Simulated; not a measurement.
Geometry relaxation of Ag

Ag (1 atom in the cell), computed with DFT PBEsol, scalar-relativistic, plane waves, PAW, no spin polarisation.

The structure derives from an entry of the Crystallography Open Database. It belongs to a series of runs on one base structure; here: relaxed at 22 GPa.

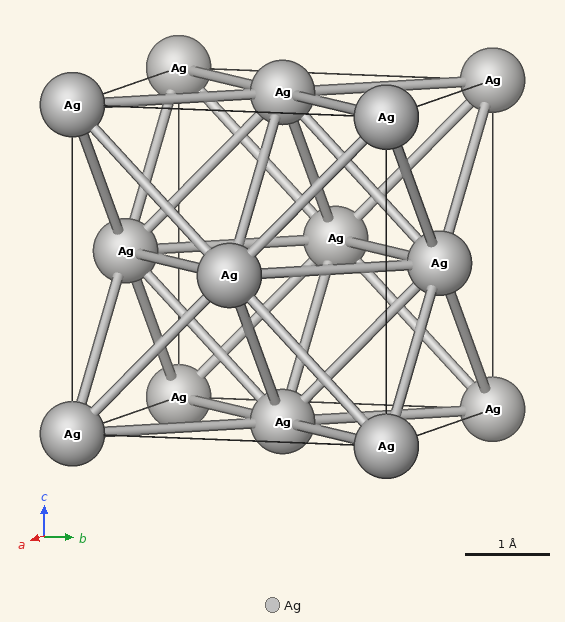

**Figure 1.** The structure as given in the input (ball-and-stick view of the cell 4 times as large as that of the calculation, set on its symmetry axes, seen slightly off an axis). Near neighbours in the crystal (not all of them lie inside the picture): Ag has 12 Ag at 2.80 Å.

## The input
```yaml
crystal:
  lattice:
    - [0.0, 1.977252248, 1.977252248]
    - [1.977252248, 0.0, 1.977252248]
    - [1.977252248, 1.977252248, 0.0]
  atoms:
    - { symbol: Ag, position: [0.0, 0.0, 0.0] }
basis:
  ecutwfc: 420
kpoints:
  mp_grid: { grid: [20, 20, 20] }
hamiltonian:
  xc: pbesol
scf:
  occupations: { method: fermi_dirac, width: 0.15 }
output:
  forces: true
  stress: true
  eigenvalues: true
relax:
  adjacent_minimum: "off"
  f_tol: 0.001
  max_steps: 60
  cell: { stress_tol: 0.02, p_target: 22.0 }
```

Launch command:
```bash
dft run input.yaml --threads 1 --pin off --max-ram 3072MiB --backend cpu --events-out ev --progress --plain --runs-dir out
```

## Log
```
Engine: dft, aarch64-unknown-linux-gnu
Pseudopotentials: kind: paw
Pseudopotential: Ag, paw, valence charge 19, recommended cutoff 420 eV (normal), Ag.paw
Functional definition: PBEsol
  exchange = pbesol_x
  correlation = pbesol_c
Crystal: 1 atoms, lattice volume = 15.460 Å³
Basis set: ecut = 420 eV, 307 PW (Γ), exchange–correlation on 40×40×40 points (8 copies of the dense FFT grid, shifted against one another)
Bands: 14, of which v1, the nominal top of the filled ones, is band 10 counted from 1 (9 counted from 0)
Symmetry: 48 space group operations
Space group: Fm-3m (ITA 225), of the structure as read, at distance tolerance 2.5e-5 Å
k-points: 256 of 8000
Non-local potential: Ag, projectors of the file, l = 0: 3, l = 1: 2, l = 2: 2, l = 3: 1
PAW form: soft (Blöchl's): semilocal exchange-correlation on the pseudo side does not see the compensation charge
PAW frozen core: Ag, regenerated for the run's functional, and the local potential with it (the file was generated under x = pbe(κ = 0.804, μ = 0.2195149727645171), c = pbe(β = 0.06672455060314922))
PAW one-centre angular grid: Ag, 590 points (default); XC on 64 Gauss nodes
Initial density: superposition of atomic densities (neutral atoms: chi_scale 0, normalization atom), corrected by the library's trained network
Initial wavefunctions: pseudopotential atomic-orbital guess
Functional: x = pbesol(κ = 0.804, μ = 0.12345679012345678), c = pbesol(β = 0.046)
SCF iter   1: F=—  HF=-7522.225145 eV  |F-HF|=—  |Δ(HF+E_count)|=         —  Δρ=1.04e-2  dr2=1.48e-2  ethr=1.77e-3  ⟨swp⟩=4.4  Hψ=17491  notcnv=0
preconditioner: auto → none  [metal: Δε(μ)=0.036 eV  Ē_g=17.134 eV  σ=0.150 eV  W_gap=0.06  n_scr=8 (ndim 8)  ℏωp=31.3 eV  f_vac=0.000  D(μ)=0.23/eV (n_scr^D=0)  sad-step TF]
SCF iter   2: F=—  HF=-7522.220705 eV  |F-HF|=—  |Δ(HF+E_count)|=   4.44e-3  Δρ=3.11e-3  dr2=1.39e-3  ethr=7.81e-5  ⟨swp⟩=1.4  Hψ=5990  notcnv=0
SCF iter   3: F=—  HF=-7522.220295 eV  |F-HF|=—  |Δ(HF+E_count)|=   4.10e-4  Δρ=9.07e-4  dr2=4.02e-5  ethr=7.31e-6  ⟨swp⟩=2.2  Hψ=4771  notcnv=0
SCF iter   4: F=—  HF=-7522.220289 eV  |F-HF|=—  |Δ(HF+E_count)|=   6.07e-6  Δρ=1.20e-4  dr2=6.40e-7  ethr=2.12e-7  ⟨swp⟩=2.0  Hψ=5972  notcnv=0
iter 5 did not close the SCF: its close was put off for the readings that it lacked (scf_convergence_deferred on its scf_iter line)
SCF iter   5: F=-7522.220290 eV  HF=-7522.220290 eV  |F-HF|=1.60e-8  |Δ(HF+E_count)|=   3.97e-7  Δρ=1.45e-5  dr2=2.35e-8  ethr=3.37e-9  ⟨swp⟩=2.9  Hψ=5986  notcnv=0
SCF iter   6: F=-7522.220290 eV  HF=-7522.220290 eV  |F-HF|=9.09e-13  |Δ(HF+E_count)|=   4.36e-9  Δρ=3.47e-7  dr2=9.75e-12  ethr=1.24e-10  ⟨swp⟩=1.8  Hψ=11050  notcnv=0
the search or the solves at the SCF's close seem to have found levels that the self-consistency loop had missed (the run counts 1). By its estimate they hold under 1e-12 electrons; where the run keeps them, the occupations were computed again with them
SCF 1 converged in 6 iterations: F = -7522.220290 eV  dr2 = 9.75e-12
  greatest PAW one-centre occupation: 1.001 electrons in one spin orbital (limit 2), on the Ag atom at site 0 (counted from 0), in its partial waves of l = 0
relax step   1: F+E_penalty+E_count = -7522.22028981 eV  Δ(F+E_penalty+E_count) = +0.000e0 eV  max|allowed force component| = 0.000e0 eV/Å  Δτ_max = 0.0000 Å  P = +11.012 GPa  Ω = 15.460 Å³  (6 SCF iters, dr2 threshold 1.00e-7 eV, accepted)
Crystal: 1 atoms, lattice volume = 13.675 Å³
Basis set: ecut = 420 eV, 283 PW (Γ), exchange–correlation on 40×40×40 points (8 copies of the dense FFT grid, shifted against one another)
Initial density: handed on by an earlier stage of this run
Initial wavefunctions: those handed on with the density
iter 1 solved again at ethr=1.01e-4 eV; its pass at ethr=3.10e-3 eV (dr2=1.92e-2 eV) is discarded
SCF iter   1: F=—  HF=-7521.956810 eV  |F-HF|=—  |Δ(HF+E_count)|=         —  Δρ=1.19e-2  dr2=1.92e-2  ethr=1.01e-4  ⟨swp⟩=1.0  Hψ=23799  notcnv=0
preconditioner: auto → none  [metal: Δε(μ)=0.088 eV  Ē_g=18.526 eV  σ=0.150 eV  W_gap=0.14  n_scr=8 (ndim 8)  ℏωp=33.3 eV  f_vac=0.000  D(μ)=0.22/eV (n_scr^D=0)]
SCF iter   2: F=—  HF=-7521.951785 eV  |F-HF|=—  |Δ(HF+E_count)|=   5.02e-3  Δρ=6.19e-3  dr2=2.23e-3  ethr=1.01e-4  ⟨swp⟩=2.0  Hψ=4943  notcnv=0
SCF iter   3: F=—  HF=-7521.951061 eV  |F-HF|=—  |Δ(HF+E_count)|=   7.25e-4  Δρ=2.13e-3  dr2=2.58e-4  ethr=1.17e-5  ⟨swp⟩=2.6  Hψ=5899  notcnv=0
SCF iter   4: F=—  HF=-7521.951002 eV  |F-HF|=—  |Δ(HF+E_count)|=   5.86e-5  Δρ=1.86e-4  dr2=1.47e-6  ethr=1.36e-6  ⟨swp⟩=1.8  Hψ=4137  notcnv=0
SCF iter   5: F=—  HF=-7521.950990 eV  |F-HF|=—  |Δ(HF+E_count)|=   1.18e-5  Δρ=2.44e-5  dr2=3.73e-8  ethr=5.26e-10  ⟨swp⟩=5.0  Hψ=16892  notcnv=0
SCF iter   6: F=-7521.950990 eV  HF=-7521.950990 eV  |F-HF|=8.19e-11  |Δ(HF+E_count)|=   4.44e-9  Δρ=1.51e-6  dr2=1.40e-10  ethr=1.96e-10  ⟨swp⟩=1.1  Hψ=10917  notcnv=0
SCF 2 converged in 6 iterations: F = -7521.950990 eV  dr2 = 1.40e-10
relax step   2: F+E_penalty+E_count = -7521.95099018 eV  Δ(F+E_penalty+E_count) = +2.693e-1 eV  max|allowed force component| = 0.000e0 eV/Å  Δτ_max = 0.0000 Å  P = +40.987 GPa  Ω = 13.675 Å³  energy of the carried Pulay correction = +6.126e-4 eV  (6 SCF iters, dr2 threshold 1.00e-7 eV, rejected (line search))
Crystal: 1 atoms, lattice volume = 14.754 Å³
iter 1 solved again at ethr=4.20e-5 eV; its pass at ethr=3.10e-3 eV (dr2=7.99e-3 eV) is discarded
SCF iter   1: F=—  HF=-7522.154672 eV  |F-HF|=—  |Δ(HF+E_count)|=         —  Δρ=7.27e-3  dr2=8.09e-3  ethr=4.20e-5  ⟨swp⟩=1.0  Hψ=23526  notcnv=0
preconditioner: auto → none  [metal: Δε(μ)=0.077 eV  Ē_g=17.782 eV  σ=0.150 eV  W_gap=0.13  n_scr=8 (ndim 8)  ℏωp=32.1 eV  f_vac=0.000  D(μ)=0.22/eV (n_scr^D=0)]
SCF iter   2: F=—  HF=-7522.152682 eV  |F-HF|=—  |Δ(HF+E_count)|=   1.99e-3  Δρ=4.11e-3  dr2=1.11e-3  ethr=4.20e-5  ⟨swp⟩=2.0  Hψ=4932  notcnv=0
SCF iter   3: F=—  HF=-7522.152348 eV  |F-HF|=—  |Δ(HF+E_count)|=   3.34e-4  Δρ=1.38e-3  dr2=1.29e-4  ethr=5.84e-6  ⟨swp⟩=2.6  Hψ=5677  notcnv=0
SCF iter   4: F=—  HF=-7522.152316 eV  |F-HF|=—  |Δ(HF+E_count)|=   3.17e-5  Δρ=1.43e-4  dr2=9.95e-7  ethr=6.79e-7  ⟨swp⟩=1.4  Hψ=4081  notcnv=0
SCF iter   5: F=—  HF=-7522.152313 eV  |F-HF|=—  |Δ(HF+E_count)|=   3.45e-6  Δρ=1.18e-5  dr2=7.73e-9  ethr=5.24e-9  ⟨swp⟩=3.0  Hψ=5999  notcnv=0
SCF iter   6: F=—  HF=-7522.152313 eV  |F-HF|=—  |Δ(HF+E_count)|=   1.38e-9  Δρ=4.73e-7  dr2=1.26e-11  ethr=4.07e-11  ⟨swp⟩=2.3  Hψ=6041  notcnv=0
SCF iter   7: F=-7522.152313 eV  HF=-7522.152313 eV  |F-HF|=0.00e0  |Δ(HF+E_count)|=  2.36e-11  Δρ=1.54e-8  dr2=9.46e-15  ethr=1.00e-12  ⟨swp⟩=4.0  Hψ=12009  notcnv=0
SCF 3 converged in 7 iterations: F = -7522.152313 eV  dr2 = 9.46e-15
relax step   3: F+E_penalty+E_count = -7522.15231298 eV  Δ(F+E_penalty+E_count) = +6.798e-2 eV  max|allowed force component| = 0.000e0 eV/Å  Δτ_max = 0.0000 Å  P = +20.390 GPa  Ω = 14.754 Å³  energy of the carried Pulay correction = +2.336e-4 eV  (7 SCF iters, accepted)
Crystal: 1 atoms, lattice volume = 14.640 Å³
iter 1 solved again at ethr=3.92e-7 eV; its pass at ethr=3.10e-3 eV (dr2=7.46e-5 eV) is discarded
SCF iter   1: F=—  HF=-7522.137136 eV  |F-HF|=—  |Δ(HF+E_count)|=         —  Δρ=7.74e-4  dr2=9.07e-5  ethr=3.92e-7  ⟨swp⟩=2.2  Hψ=22128  notcnv=0
preconditioner: auto → none  [metal: Δε(μ)=0.061 eV  Ē_g=17.807 eV  σ=0.150 eV  W_gap=0.10  n_scr=8 (ndim 8)  ℏωp=32.2 eV  f_vac=0.000  D(μ)=0.23/eV (n_scr^D=0)]
SCF iter   2: F=—  HF=-7522.137114 eV  |F-HF|=—  |Δ(HF+E_count)|=   2.28e-5  Δρ=4.28e-4  dr2=1.22e-5  ethr=3.92e-7  ⟨swp⟩=2.1  Hψ=5107  notcnv=0
SCF iter   3: F=—  HF=-7522.137110 eV  |F-HF|=—  |Δ(HF+E_count)|=   3.90e-6  Δρ=1.40e-4  dr2=1.27e-6  ethr=6.43e-8  ⟨swp⟩=2.6  Hψ=5701  notcnv=0
SCF iter   4: F=-7522.137109 eV  HF=-7522.137109 eV  |F-HF|=3.49e-9  |Δ(HF+E_count)|=   2.75e-7  Δρ=1.26e-5  dr2=7.28e-9  ethr=5.26e-10  ⟨swp⟩=2.9  Hψ=12334  notcnv=0
SCF 4 converged in 4 iterations: F = -7522.137109 eV  dr2 = 7.28e-9
relax step   4: F+E_penalty+E_count = -7522.13710950 eV  Δ(F+E_penalty+E_count) = +1.520e-2 eV  max|allowed force component| = 0.000e0 eV/Å  Δτ_max = 0.0000 Å  P = +22.180 GPa  Ω = 14.640 Å³  energy of the carried Pulay correction = +2.726e-4 eV  (4 SCF iters, dr2 threshold 1.00e-7 eV, accepted)
Crystal: 1 atoms, lattice volume = 14.651 Å³
iter 1 solved again at ethr=3.72e-9 eV; its pass at ethr=3.10e-3 eV (dr2=7.06e-7 eV) is discarded
SCF iter   1: F=—  HF=-7522.138688 eV  |F-HF|=—  |Δ(HF+E_count)|=         —  Δρ=7.69e-5  dr2=8.89e-7  ethr=3.72e-9  ⟨swp⟩=2.1  Hψ=22003  notcnv=0
preconditioner: auto → none  [metal: Δε(μ)=0.064 eV  Ē_g=17.805 eV  σ=0.150 eV  W_gap=0.11  n_scr=8 (ndim 8)  ℏωp=32.2 eV  f_vac=0.000  D(μ)=0.23/eV (n_scr^D=0)]
SCF iter   2: F=—  HF=-7522.138688 eV  |F-HF|=—  |Δ(HF+E_count)|=   2.65e-7  Δρ=3.97e-5  dr2=1.14e-7  ethr=3.72e-9  ⟨swp⟩=2.1  Hψ=5127  notcnv=0
SCF iter   3: F=-7522.138688 eV  HF=-7522.138688 eV  |F-HF|=4.05e-9  |Δ(HF+E_count)|=   4.01e-8  Δρ=1.15e-5  dr2=8.67e-9  ethr=4.28e-10  ⟨swp⟩=4.0  Hψ=10071  notcnv=0
SCF 5 converged in 3 iterations: F = -7522.138688 eV  dr2 = 8.67e-9
relax step   5: F+E_penalty+E_count = -7522.13868773 eV  Δ(F+E_penalty+E_count) = -1.578e-3 eV  max|allowed force component| = 0.000e0 eV/Å  Δτ_max = 0.0000 Å  P = +21.998 GPa  Ω = 14.651 Å³  energy of the carried Pulay correction = +2.687e-4 eV  (3 SCF iters, dr2 threshold 8.13e-8 eV, accepted)
Initial wavefunctions: pseudopotential atomic-orbital guess (no wavefunctions were taken with the density)
iter 1 solved again at ethr=1.11e-7 eV; its pass at ethr=3.10e-3 eV (dr2=2.10e-5 eV) is discarded
SCF iter   1: F=—  HF=-7522.138360 eV  |F-HF|=—  |Δ(HF+E_count)|=         —  Δρ=1.46e-4  dr2=5.48e-7  ethr=1.11e-7  ⟨swp⟩=2.3  Hψ=25896  notcnv=0
preconditioner: auto → none  [metal: Δε(μ)=0.063 eV  Ē_g=17.804 eV  σ=0.150 eV  W_gap=0.11  n_scr=8 (ndim 8)  ℏωp=32.2 eV  f_vac=0.000  D(μ)=0.23/eV (n_scr^D=0)]
SCF iter   2: F=—  HF=-7522.138360 eV  |F-HF|=—  |Δ(HF+E_count)|=   2.98e-7  Δρ=6.70e-5  dr2=1.57e-7  ethr=2.88e-9  ⟨swp⟩=2.0  Hψ=6023  notcnv=0
SCF iter   3: F=—  HF=-7522.138360 eV  |F-HF|=—  |Δ(HF+E_count)|=   4.72e-8  Δρ=2.96e-5  dr2=2.22e-8  ethr=8.29e-10  ⟨swp⟩=2.3  Hψ=5037  notcnv=0
SCF iter   4: F=—  HF=-7522.138360 eV  |F-HF|=—  |Δ(HF+E_count)|=   1.48e-8  Δρ=2.97e-6  dr2=2.91e-10  ethr=1.17e-10  ⟨swp⟩=2.2  Hψ=5989  notcnv=0
SCF iter   5: F=-7522.138360 eV  HF=-7522.138360 eV  |F-HF|=9.09e-13  |Δ(HF+E_count)|=  4.15e-10  Δρ=3.87e-8  dr2=1.67e-13  ethr=1.00e-12  ⟨swp⟩=3.0  Hψ=14307  notcnv=0
SCF 6 converged in 5 iterations: F = -7522.138360 eV  dr2 = 1.67e-13
relax step   6: F+E_penalty+E_count = -7522.13836006 eV  Δ(F+E_penalty+E_count) = +3.277e-4 eV  max|allowed force component| = 0.000e0 eV/Å  Δτ_max = 0.0000 Å  P = +22.017 GPa  Ω = 14.651 Å³  stress off target by 1.74e-2 GPa  SCF on the basis re-selected at this cell (its energy is not comparable with the rows above)  (5 SCF iters)
```

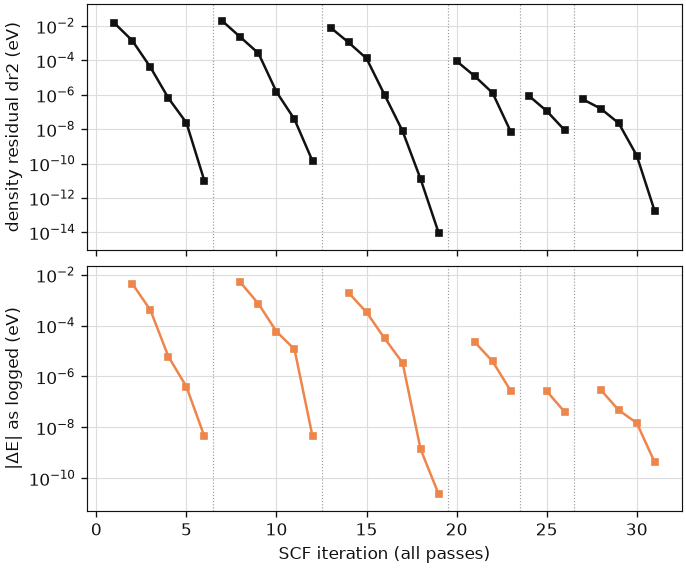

**Figure 2.** Convergence of the self-consistent field: density residual dr2 and size of the energy change against the SCF iteration. The dotted lines part the SCF passes of the relaxation: geometry steps, rejected trials and re-solves on a re-selected basis. The 6 passes take 3 to 7 iterations each, 31 in all.

```
basis re-selected at this cell: Δ(F+E_penalty+E_count) = +3.277e-4 eV, ΔP = +0.020 GPa vs the last step (what re-selecting the basis moved, of the pressure what is left beyond the Pulay correction that the steps carried, after the strain that the cell walked since its last selection, with what the two solves' SCF thresholds leave and, on support functions, any second-order correction that the steps lacked; it is no measure of the basis error at this ecutwfc). This SCF's stress stands 1.74e-2 GPa from its target on what of the cell is left free (relax.cell.stress_tol is 2.00e-2 GPa) and its largest allowed force component is 0.00e0 eV/Å (relax.f_tol is 1.00e-3 eV/Å): within both
SCF converged after 5 iterations
Free energy (F): -7522.138360 eV
Harris-Foulkes:  -7522.138360 eV  (|F-HF|=9.09e-13)
Internal energy: -7522.121416 eV  (E = F + TS)
E sigma→0 (E₀):  -7522.129888 eV
Entropy (-TS):   -0.016944 eV (-16.944 meV/atom)
Fermi energy:    20.962756 eV
--- Per-component energies (eV) ---
  E_band       = -174.906486
  E_kinetic    = 529.979609
  E_local      = -1954.251199  (includes V_loc(G=0)·N_el)
  E_nonlocal   = 81.978072
  E_hartree    = 907.157972
  E_xc         = -185.201005
  E_vxc        = -236.413592  (∫ρ·V_xc dr)
  E_paw        = -3834.173616  (= ΣΔE_a)
  E_vpaw       = -410.515578  (= ΣTr[D̂ρ^β])
  E_aug_tail   = 0.000277  (compensation charges beyond the density's cutoff)
  E_ewald      = -3067.934266
  E_core_change = 0.322739  (= ΣΔE_core)
  E_smearing   = -0.016944  (= −TS)
  E_closure    = -0.000000  (closes the sum)
  Σ components = -7522.138360   (vs F -7522.138360, Δ=0.00e0)
--- Forces (eV/Å), atoms counted from 1 ---
  atom   1  Ag    -0.00000000     0.00000000    -0.00000000
  max |Σ_I F_I| component: 4.11e-32 eV/Å
--- Stress (GPa, compression-positive) ---
       22.017368      -0.000000      -0.000000
       -0.000000      22.017368      -0.000000
       -0.000000      -0.000000      22.017368
  P = ⅓ Tr σ = 22.0174 GPa (220.174 kbar)
--- Band table (eV; the first three rows and the last of 256) ---
  k-point 0: bands = ["-71.3807", "-34.7286", "-34.7286", "-34.7286", "11.8722", "15.5317", "15.5317", "15.5317", "16.9031", "16.9031", "36.9371", "41.3819", "41.3819", "41.3819"]
  k-point 1: bands = ["-71.3798", "-34.7360", "-34.7297", "-34.7297", "11.9616", "15.5056", "15.5600", "15.5600", "16.8908", "16.8908", "37.0026", "40.7244", "41.4612", "41.4612"]
  k-point 2: bands = ["-71.3773", "-34.7574", "-34.7328", "-34.7328", "12.2216", "15.4399", "15.6362", "15.6362", "16.8633", "16.8633", "37.1118", "39.3461", "41.6839", "41.6839"]
  k-point 255: bands = ["-71.3325", "-34.9263", "-34.9263", "-34.8432", "14.3134", "15.1282", "15.1282", "16.8746", "18.2231", "27.4817", "27.4817", "28.9585", "30.0097", "44.8226"]
--- Relaxed structure (5 steps of the walk, 4 accepted, 1 SCFs on fresh bases) ---
  F+E_penalty+E_count = -7522.13836006 eV   max|allowed force component| = 0.000e0 eV/Å   (the final SCF, on the basis selected at the relaxed cell)
  cell:  # Å, volume = 14.6510 Å³
    - [-4.7132191304284215e-34, 1.9421341985336906, 1.9421341985336906]
    - [1.9421341985336906, -2.2292252643918207e-35, 1.9421341985336906]
    - [1.9421341985336906, 1.9421341985336906, 1.592303760279871e-35]
  atoms:
    - { symbol: Ag, position: [0.0, 0.0, 0.0] }
```

## Trajectory as extended XYZ (Å, eV, eV/Å), 6 frames, from step=1 to step=6
```
1
Lattice="0.0000 1.9773 1.9773 1.9773 0.0000 1.9773 1.9773 1.9773 0.0000" Properties=species:S:1:pos:R:3:forces:R:3 step=1 energy=-7522.22029 pressure_GPa=11.01
Ag    0.0000    0.0000    0.0000    0.0000   0.0000   0.0000
1
Lattice="0.0000 1.8980 1.8980 1.8980 0.0000 1.8980 1.8980 1.8980 0.0000" Properties=species:S:1:pos:R:3:forces:R:3 step=2 energy=-7521.95099 pressure_GPa=40.99 accepted=F
Ag    0.0000    0.0000    0.0000    0.0000   0.0000   0.0000
1
Lattice="0.0000 1.9467 1.9467 1.9467 0.0000 1.9467 1.9467 1.9467 0.0000" Properties=species:S:1:pos:R:3:forces:R:3 step=3 energy=-7522.15231 pressure_GPa=20.39
Ag    0.0000    0.0000    0.0000    0.0000   0.0000   0.0000
1
Lattice="0.0000 1.9416 1.9416 1.9416 0.0000 1.9416 1.9416 1.9416 0.0000" Properties=species:S:1:pos:R:3:forces:R:3 step=4 energy=-7522.13711 pressure_GPa=22.18
Ag    0.0000    0.0000    0.0000    0.0000   0.0000   0.0000
1
Lattice="0.0000 1.9421 1.9421 1.9421 0.0000 1.9421 1.9421 1.9421 0.0000" Properties=species:S:1:pos:R:3:forces:R:3 step=5 energy=-7522.13869 pressure_GPa=22.00
Ag    0.0000    0.0000    0.0000    0.0000   0.0000   0.0000
1
Lattice="0.0000 1.9421 1.9421 1.9421 0.0000 1.9421 1.9421 1.9421 0.0000" Properties=species:S:1:pos:R:3:forces:R:3 step=6 energy=-7522.13836 pressure_GPa=22.02
Ag    0.0000    0.0000    0.0000    0.0000   0.0000   0.0000
```

## Summary

- outcome: converged
- space group (tolerance 0.01 Å): Fm-3m (225)
- electrons treated: 19
- free energy: −7522.1384 eV
- Fermi energy: 20.963 eV
- gap on the k-point mesh: none (metallic)
- pressure: 22.02 GPa
- final volume: 14.65 Å³
- largest force (length of the vector) at the end: under 0.001 eV/Å
- final cell: a = 2.747 Å, b = 2.747 Å, c = 2.747 Å, α = 60.00°, β = 60.00°, γ = 60.00°
- hardware: 1 thread of Arm Neoverse V2, 24 GiB of memory available, shared host
- wall time: 15 s
- peak memory: 0.33 GiB

## Remarks

Results for this metal are sensitive to the k-point mesh. The cell was relaxed to the target pressure of the input; what is minimised is then the enthalpy E + pV.
